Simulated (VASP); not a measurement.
# The band structure of MgAu, by element

MgAu, cubic, space group Pm3̄m (No. 221), a = 3.259 Å. A PBEsol calculation by VASP (10 × 10 × 10 k-points). The size of the dots shows how much of each state lies on each element, as shares of the weight projected on atoms.

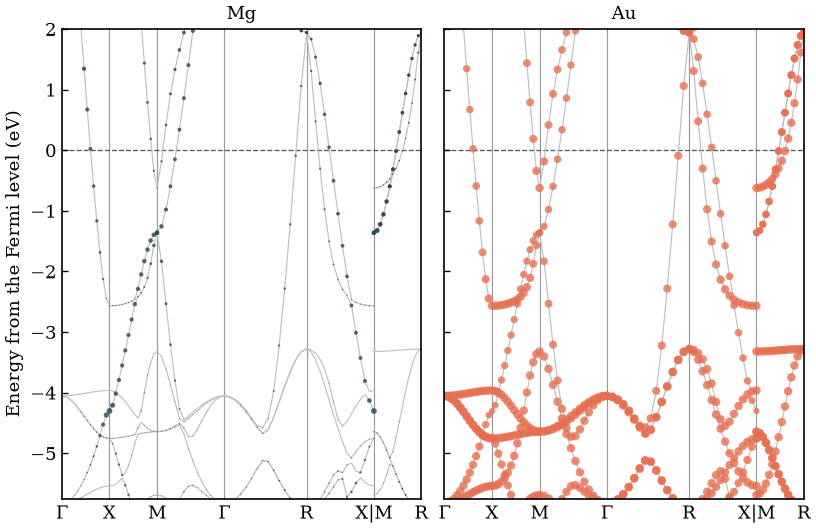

Within 0.3 eV of the Fermi level the states on these lines have 87 % of their weight on Au and 13 % on Mg. Spin–orbit coupling is left out; with Au in the crystal it would split and shift some of these bands, gaps included.

Measured cost: 6.6 s on 2 MPI ranks of Intel Xeon 6975P-C (Granite Rapids), shared host (VASP, SCF and bands, PBEsol, MgAu, 2 atoms, k-mesh 10×10×10, cutoff 400 eV).
